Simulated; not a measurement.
# Simulated XPS, UPS and emission spectra of GeSe, part 2 of 3

What would valence photoemission of GeSe look like, and what sets its shape?

From the literature, measured:
- Band energy, valence band maximum against vacuum level: -4.6 eV (UPS, He I; fragments of melt-grown crystal, air exposed; surface possibly chemically modified by surroundings; Ge-rich crystal with oxides; bulk-to-nanoflake trend opposite to the paper's DFT). “Liquid-Phase Exfoliated GeSe Nanoflakes for Photoelectrochemical-Type Photodetectors and Photoelectrochemical Water Splitting”, 2020, pmc:8011798.

unnamed code; DFT, LDA, plane-wave PAW, default files, scalar-relativistic (the session's first sound run).

So far. Step 2 (Self-consistent run, DOS and bands): At this level the gap is 0.59 eV on the path.

The database entry behind the starting cell differs from later determinations by our own check (about 0.3 % short), so it need not match the best structure at ambient conditions.

## 3. Another set of PAW files

This step: DFT, LDA, plane-wave PAW, JTH files, scalar-relativistic (unnamed code).

Other PAW files test how much hangs on the potentials.

input.yaml reads:

```yaml
crystal:
  lattice:
    - [10.79, 0.0, 0.0]
    - [0.0, 3.82, 0.0]
    - [0.0, 0.0, 4.38]
  atoms:
    - { symbol: Se, position: [0.148, 0.25, 0.503] }
    - { symbol: Se, position: [0.648, 0.25, 0.997] }
    - { symbol: Se, position: [0.352, 0.75, 0.003] }
    - { symbol: Se, position: [0.852, 0.75, 0.497] }
    - { symbol: Ge, position: [0.879, 0.25, 0.106] }
    - { symbol: Ge, position: [0.379, 0.25, 0.394] }
    - { symbol: Ge, position: [0.621, 0.75, 0.606] }
    - { symbol: Ge, position: [0.121, 0.75, 0.894] }
kpoints:
  mp_grid: { grid: [2, 6, 6] }
  band_path:
    path:
      - [0.0, 0.0, 0.0]
      - [0.5, 0.0, 0.0]
      - [0.5, 0.5, 0.0]
      - [0.0, 0.5, 0.0]
      - [0.0, 0.0, 0.0]
      - [0.0, 0.0, 0.5]
      - [0.5, 0.0, 0.5]
      - [0.5, 0.5, 0.5]
      - [0.0, 0.5, 0.5]
      - [0.0, 0.0, 0.5]
    npoints: 10
scf:
  occupations: { method: fermi_dirac, width: 0.02 }
  n_extra_bands: 20
hamiltonian:
  xc: lda
  pseudopotentials: { kind: paw, source: jth }
output:
  forces: true
  stress: true
  dos:
    projected: true
    de: 0.05
    e_range: [-28, 12]
    nscf_kmesh: { grid: [4, 12, 10] }
  fatbands: true
```

Launch:

```console
> dft run input.yaml --threads 4 --pin off --max-ram 8192MiB --backend cpu --events-out ev --progress --plain --runs-dir out
```

Numbers of over 12 decimals in the logs are rounded to 6 here.

The program printed:

```text
Warning: <dir> the checks of this Se dataset prove no rule for summing its radial tables, as where they were carried onto another mesh than they were made on, and Gregory's rule is taken, under which a leading mesh point left out moves its sums only by what lay on the interval it spanned. That does not make them correct, and they differ from Quantum ESPRESSO's on this file; a re-export a fraction of a mesh step off can move them. hamiltonian.pseudopotentials.radial_quadrature: simpson_from_first_knot sums it by `pw.x`'s rule; on a PAW file no value gives `pw.x`'s numbers. What more to know: hamiltonian.pseudopotentials.radial_quadrature, in the input reference
Warning: <dir> the checks of this Ge dataset prove no rule for summing its radial tables, as where they were carried onto another mesh than they were made on, and Gregory's rule is taken, under which a leading mesh point left out moves its sums only by what lay on the interval it spanned. That does not make them correct, and they differ from Quantum ESPRESSO's on this file; a re-export a fraction of a mesh step off can move them. hamiltonian.pseudopotentials.radial_quadrature: simpson_from_first_knot sums it by `pw.x`'s rule; on a PAW file no value gives `pw.x`'s numbers. What more to know: hamiltonian.pseudopotentials.radial_quadrature, in the input reference
[...]
Crystal: 8 atoms, lattice volume = 180.534 Å³
Basis set: ecut = 1080 eV, 14611 PW (Γ)
Bands: 60, of which v1, the nominal top of the filled ones, is band 40 counted from 1 (39 counted from 0)
Symmetry: 8 space group operations
[...]
k-points: 32 of 72
[...]
SCF iter   1: F=—  HF=-26814.364225 eV  |F-HF|=—  |Δ(HF+E_count)|=         —  Δρ=2.36e-2  dr2=1.16e0  ethr=3.10e-3  ⟨swp⟩=9.3  Hψ=11419  notcnv=0  defer=210
[...]
SCF iter   8: F=-26814.009278 eV  HF=-26814.009278 eV  |F-HF|=1.86e-9  |Δ(HF+E_count)|=   7.88e-8  Δρ=1.84e-6  dr2=4.54e-9  ethr=1.25e-10  ⟨swp⟩=15.9  Hψ=13640  notcnv=0
SCF 1 converged in 8 iterations: F = -26814.009278 eV  dr2 = 4.54e-9
[...]
NSCF: frozen V_eff on 91 k-points
[...]
SCF converged after 8 iterations
Free energy (F): -26814.009278 eV
[...]
Internal energy: -26814.009278 eV  (E = F + TS)
E sigma→0 (E₀):  -26814.009278 eV
Entropy (-TS):   -0.000000 eV (-0.000 meV/atom)
Fermi energy:    8.580569 eV
[...]
--- Forces (eV/Å), atoms counted from 1 ---
  atom   1  Se    -0.13591009    -0.00000000     0.09208739
  atom   2  Se    -0.13591009     0.00000000    -0.09208739
  atom   3  Se     0.13591009    -0.00000000     0.09208739
  atom   4  Se     0.13591009     0.00000000    -0.09208739
  atom   5  Ge     0.01794083    -0.00000000     0.10222539
  atom   6  Ge     0.01794083     0.00000000    -0.10222539
  atom   7  Ge    -0.01794083    -0.00000000     0.10222539
  atom   8  Ge    -0.01794083     0.00000000    -0.10222539
  max |Σ_I F_I| component: 6.94e-18 eV/Å
--- Stress (GPa, compression-positive) ---
       -0.803153      -0.000000      -0.000000
       -0.000000      -1.549272      -0.000000
       -0.000000      -0.000000      -2.216192
  P = ⅓ Tr σ = -1.5229 GPa (-15.229 kbar)
--- Band table (eV; the first three rows and the last of 32) ---
  k-point 0: bands = [... 36 lower, 6.9820, 7.1748, 7.4656, 8.1832, 8.8597, 10.8983, 10.9672, 10.9820, ... 16 higher]
  k-point 1: bands = [... 36 lower, 6.9770, 6.9885, 7.6264, 8.1002, 9.0004, 10.3062, 10.8695, 10.9899, ... 16 higher]
  k-point 2: bands = [... 36 lower, 6.8316, 7.7317, 7.7673, 8.2876, 9.2973, 9.6246, 9.8230, 10.3277, ... 16 higher]
  k-point 31: bands = [... 36 lower, 6.7935, 6.7935, 6.7935, 6.7935, 10.7895, 10.7895, 10.7895, 10.7895, ... 16 higher]
```

It took 1.7 min on 4 threads of Arm Neoverse V2, shared host; peak memory 2.8 GiB.

This step gave:

```
free energy                                    : -26814.0093 eV
Fermi energy                                   : 8.581 eV
pressure                                       : -1.523 GPa
gap on the k-mesh                              : 0.5720 eV
share of occupied states in no projected shell : 0.003 of the occupied states in the window
gap on the path                                : 0.5846 eV
least direct gap on the path                   : 0.6765 eV
valence top on path                            : -0.0126 eV
```

Electronic bands along the path, in eV, zero at the valence-band maximum; v1 is the highest filled band, c1 the lowest empty one:

| point | v4 | v3 | v2 | v1 | c1 | c2 | c3 | c4 |
| --- | --- | --- | --- | --- | --- | --- | --- | --- |
| Γ | -1.31 | -1.11 | -0.82 | -0.10 | 0.57 | 2.61 | 2.68 | 2.69 |
| X | -1.62 | -1.62 | -0.40 | -0.40 | 2.30 | 2.30 | 2.46 | 2.46 |
| S | -1.63 | -1.63 | -1.63 | -1.63 | 1.42 | 1.42 | 1.42 | 1.42 |
| Y | -1.50 | -1.50 | -1.23 | -1.23 | 1.08 | 1.08 | 1.12 | 1.12 |
| Γ | -1.31 | -1.11 | -0.82 | -0.10 | 0.57 | 2.61 | 2.68 | 2.69 |
| Z | -1.05 | -1.05 | -0.42 | -0.42 | 1.27 | 1.27 | 2.01 | 2.01 |
| U | -0.67 | -0.67 | -0.53 | -0.53 | 1.32 | 1.32 | 1.99 | 1.99 |
| R | -1.49 | -1.49 | -1.49 | -1.49 | 2.50 | 2.50 | 2.50 | 2.50 |
| T | -2.27 | -2.27 | -1.56 | -1.56 | 2.90 | 2.90 | 3.23 | 3.23 |
| Z | -1.05 | -1.05 | -0.42 | -0.42 | 1.27 | 1.27 | 2.01 | 2.01 |

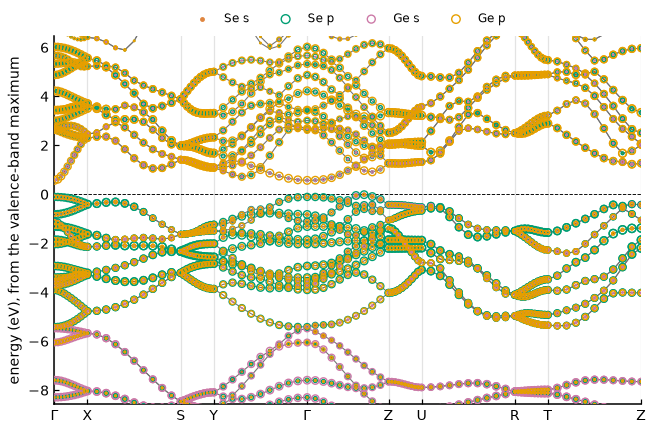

Electronic bands along the path; dots are coloured as in the legend, and their area grows with the weight.

Simulated valence spectra by photon energy, shown to 13 eV, since a deeper line would dwarf them at some energies; the 100 % can be that line's tail at the edge; this run's widths, added to any smearing of the DOS itself: Gaussian 0.45 eV, Lorentzian 0.1 eV. Table of intensity by binding energy, zero at the valence-band maximum; values in % of the maximum within 13 eV:

| binding energy (eV) | 21.2 eV | 150 eV | 1253.6 eV | 1486.7 eV | 5414.7 eV |
| --- | --- | --- | --- | --- | --- |
| -1 | 0.787 | 0.526 | 0.528 | 0.495 | 0.264 |
| 0 | 10.0 | 4.76 | 6.37 | 6.04 | 3.38 |
| 1 | 74.9 | 34.9 | 47.9 | 45.5 | 25.3 |
| 2 | 99.8 | 38.2 | 55.8 | 52.5 | 25.7 |
| 3 | 81.4 | 31.0 | 45.3 | 42.6 | 20.5 |
| 4 | 71.1 | 27.1 | 39.6 | 37.2 | 17.6 |
| 5 | 41.1 | 16.4 | 23.6 | 22.1 | 10.7 |
| 6 | 3.91 | 7.34 | 7.69 | 7.56 | 6.53 |
| 7 | 8.73 | 16.2 | 17.2 | 16.9 | 14.7 |
| 8 | 24.7 | 42.9 | 46.3 | 45.5 | 39.1 |
| 9 | 10.8 | 17.4 | 18.7 | 18.4 | 15.5 |
| 10 | 0.395 | 1.20 | 0.846 | 0.811 | 0.646 |
| 11 | 0.192 | 1.22 | 0.772 | 0.741 | 0.618 |
| 12 | - | 3.09 | 2.56 | 2.53 | 2.42 |

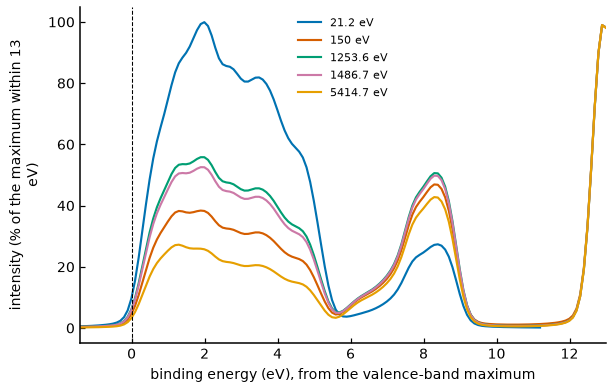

Intensity against binding energy.

Maxima picked by a test of local sharpness, so broad peaks and shoulders can be missing; peaks within 0.45 eV of a curve's cut are left out. Valence peaks, by row:

| photon energy (eV) | binding energy (eV) | height (% of the maximum within 13 eV) | main shell | its share (%) |
| --- | --- | --- | --- | --- |
| 21.2 | 8.368 | 27.39 | Se 4p | 94.24 |
| 21.2 | 3.468 | 81.95 | Se 4p | 83.94 |
| 21.2 | 1.968 | 100 | Se 4p | 87.79 |
| 150 | 24.62 | 11517 | Ge 3d | 100 |
| 150 | 12.92 | 100 | Se 4s | 91.11 |
| 150 | 8.318 | 47.04 | Ge 4s | 72.25 |
| 150 | 3.418 | 31.28 | Se 4p | 65.53 |
| 150 | 1.918 | 38.4 | Se 4p | 67.91 |
| 150 | 1.318 | 38.29 | Se 4p | 59.1 |
| 1254 | 24.62 | 2036 | Ge 3d | 99.99 |
| 1254 | 12.92 | 100 | Se 4s | 90.8 |
| 1254 | 8.318 | 50.76 | Ge 4s | 65.49 |
| 1254 | 3.468 | 45.7 | Se 4p | 71.36 |
| 1254 | 1.968 | 55.92 | Se 4p | 74.44 |
| 1487 | 24.62 | 1535 | Ge 3d | 99.99 |
| 1487 | 12.92 | 100 | Se 4s | 91.26 |
| 1487 | 8.318 | 49.92 | Ge 4s | 66.62 |
| 1487 | 3.468 | 42.94 | Se 4p | 71.12 |
| 1487 | 1.918 | 52.64 | Se 4p | 73.85 |
| 5415 | 24.62 | 139.5 | Ge 3d | 99.9 |
| 5415 | 12.92 | 100 | Se 4s | 94.47 |
| 5415 | 8.318 | 42.88 | Ge 4s | 77.43 |
| 5415 | 1.268 | 27.28 | Se 4p | 52.71 |

Spectra as before, but with a recipe of its own (widths, and in some runs the light), which changes peak heights and what is resolved: Gaussian 0.45 eV, Lorentzian 0.1 eV plus 0 times the binding energy, linear light, analyser at 30°, Fermi edge at 77 K; some photon energies differ too.

The two runs compared:

| quantity | this run | base run | difference |
| --- | --- | --- | --- |
| gap on the path (eV) | 0.5846 | 0.5914 | -0.00680 |
| least direct gap on the path (eV) | 0.6765 | 0.6814 | -0.00490 |
| gap on the k-mesh (eV) | 0.57204 | 0.57898 | -0.00694 |

The gap on the path, least direct gap on the path and gap on the k-mesh move by 0.01 eV at most against the base run, so this change doesn't matter for them.

## 4. A coarser DOS mesh

This step: DFT, LDA, plane-wave PAW, default files, scalar-relativistic (unnamed code).

A coarser mesh is cheaper; this run shows what it does to the DOS. The DOS is also smeared by Gaussians here, in place of tetrahedra.

input.yaml, the sections that differ from step 3:

```yaml
kpoints:
  mp_grid: { grid: [2, 6, 6] }
hamiltonian:
  xc: lda
  pseudopotentials: { kind: paw }
output:
  forces: true
  stress: true
  dos:
    projected: true
    de: 0.05
    e_range: [-28, 12]
    nscf_kmesh: { grid: [2, 4, 4] }
    method: { smearing: { sigma: 0.3, scheme: gaussian } }
# crystal, scf: as in step 3
```

The program printed:

```text
[...]
Crystal: 8 atoms, lattice volume = 180.534 Å³
Basis set: ecut = 420 eV, 3547 PW (Γ)
Bands: 80, of which v1, the nominal top of the filled ones, is band 60 counted from 1 (59 counted from 0)
Symmetry: 8 space group operations
[...]
k-points: 32 of 72
[...]
SCF iter   1: F=—  HF=-38397.606278 eV  |F-HF|=—  |Δ(HF+E_count)|=         —  Δρ=4.47e-3  dr2=2.06e-2  ethr=1.77e-3  ⟨swp⟩=6.0  Hψ=9483  notcnv=0  defer=70
[...]
SCF iter   6: F=-38397.595358 eV  HF=-38397.595358 eV  |F-HF|=1.95e-9  |Δ(HF+E_count)|=   9.89e-8  Δρ=5.02e-6  dr2=3.29e-8  ethr=8.33e-11  ⟨swp⟩=8.6  Hψ=12552  notcnv=0
SCF 1 converged in 6 iterations: F = -38397.595358 eV  dr2 = 3.29e-8
[...]
SCF converged after 6 iterations
Free energy (F): -38397.595358 eV
[...]
Internal energy: -38397.595358 eV  (E = F + TS)
E sigma→0 (E₀):  -38397.595358 eV
Entropy (-TS):   -0.000000 eV (-0.000 meV/atom)
Fermi energy:    8.864734 eV
[...]
--- Forces (eV/Å), atoms counted from 1 ---
  atom   1  Se    -0.12464806    -0.00000000     0.10066687
  atom   2  Se    -0.12464806     0.00000000    -0.10066687
  atom   3  Se     0.12464806    -0.00000000     0.10066687
  atom   4  Se     0.12464806     0.00000000    -0.10066687
  atom   5  Ge     0.01048378    -0.00000000     0.11108435
  atom   6  Ge     0.01048378     0.00000000    -0.11108435
  atom   7  Ge    -0.01048378    -0.00000000     0.11108435
  atom   8  Ge    -0.01048378     0.00000000    -0.11108435
  max |Σ_I F_I| component: 1.39e-17 eV/Å
--- Stress (GPa, compression-positive) ---
       -0.923232      -0.000000      -0.000000
       -0.000000      -1.626025      -0.000000
       -0.000000      -0.000000      -2.312617
  P = ⅓ Tr σ = -1.6206 GPa (-16.206 kbar)
--- Band table (eV; the first three rows and the last of 32) ---
  k-point 0: bands = [... 56 lower, 7.2647, 7.4542, 7.7458, 8.4659, 9.1473, 11.1818, 11.2526, 11.2597, ... 16 higher]
  k-point 1: bands = [... 56 lower, 7.2595, 7.2699, 7.9072, 8.3826, 9.2890, 10.5865, 11.1510, 11.2744, ... 16 higher]
  k-point 2: bands = [... 56 lower, 7.1143, 8.0141, 8.0469, 8.5683, 9.5854, 9.9109, 10.1071, 10.6108, ... 16 higher]
  k-point 31: bands = [... 56 lower, 7.0736, 7.0736, 7.0736, 7.0736, 11.0714, 11.0714, 11.0714, 11.0714, ... 16 higher]
```

It took 9.5 s on 4 threads; peak memory 0.85 GiB.

A gap read on the k-mesh alone can miss the band edges.

This step gave:

- free energy: -38397.5954 eV
- Fermi energy: 8.865 eV
- pressure: -1.621 GPa
- gap on the k-mesh: 0.5790 eV
- share of occupied states in no projected shell: 0.0031 of the occupied states in the window

Maxima picked by a test of local sharpness, so broad peaks and shoulders can be missing; peaks within 0.45 eV of a curve's cut are left out. Valence peaks, by row:

| photon energy (eV) | binding energy (eV) | height (% of the maximum within 13 eV) | main shell | its share (%) |
| --- | --- | --- | --- | --- |
| 21.2 | 8.259 | 17.73 | Se 4p | 93.82 |
| 21.2 | 4.309 | 53.7 | Se 4p | 82.31 |
| 21.2 | 3.109 | 73.97 | Se 4p | 84.77 |
| 21.2 | 1.659 | 100 | Se 4p | 87.99 |
| 100 | 24.61 | 3696 | Ge 3d | 99.99 |
| 100 | 13.06 | 100.8 | Se 4s | 61.41 |
| 100 | 8.309 | 68.24 | Ge 4s | 53.4 |
| 100 | 4.359 | 49.77 | Se 4p | 49.18 |
| 100 | 3.109 | 61.57 | Se 4p | 56.54 |
| 100 | 1.609 | 83.3 | Se 4p | 58.3 |
| 600 | 24.61 | 1549 | Ge 3d | 99.97 |
| 600 | 13.06 | 67.84 | Se 4s | 69.46 |
| 600 | 8.259 | 52.34 | Ge 4s | 50.74 |
| 600 | 4.309 | 56.21 | Se 4p | 63.02 |
| 600 | 3.109 | 73.46 | Se 4p | 68.41 |
| 600 | 1.659 | 100 | Se 4p | 70.51 |
| 1487 | 24.61 | 526.4 | Ge 3d | 99.91 |
| 1487 | 13.06 | 70.88 | Se 4s | 82.41 |
| 1487 | 8.259 | 55.09 | Ge 4s | 58.9 |
| 1487 | 4.309 | 54.12 | Se 4p | 66.09 |
| 1487 | 3.109 | 71.77 | Se 4p | 70.71 |
| 1487 | 1.659 | 100 | Se 4p | 71.2 |
| 9252 | 24.61 | 33.05 | Ge 3d | 98.22 |
| 9252 | 13.01 | 100.5 | Se 4s | 92.45 |
| 9252 | 8.259 | 65.18 | Ge 4s | 74.77 |
| 9252 | 4.309 | 31.67 | Se 4p | 56.64 |
| 9252 | 3.109 | 41.17 | Se 4p | 61.79 |
| 9252 | 1.609 | 62.7 | Se 4p | 56.61 |
| 9252 | 0.7592 | 45.31 | Se 4p | 45.57 |

Spectra as before, but with a recipe of its own (widths, and in some runs the light), which changes peak heights and what is resolved: Gaussian 0.1 eV, Lorentzian 0.1 eV plus 0.08 times the binding energy, linear light, analyser at 54.7°, Fermi edge at 77 K; some photon energies differ too.

(Part 2 of 3 ends here.)

[Logs are printed without paths, hosts, clocks, repeated set-up lines and the standing remarks that a program may print on its own settings, such as how far it seeks lower states.]

[Hosts, paths, dates, database ids (printed as entryN), source tags and the programs' standing remarks are cut or masked in the printed files.]

[Maps of the electrostatic potential energy from the unnamed code leave out the sawtooth potential of an applied field or a dipole correction, so their vacuum need not be flat; work functions include it.]

[Peak lists hold at most the 14 tallest peaks of each spectrum; further lines can be left out.]
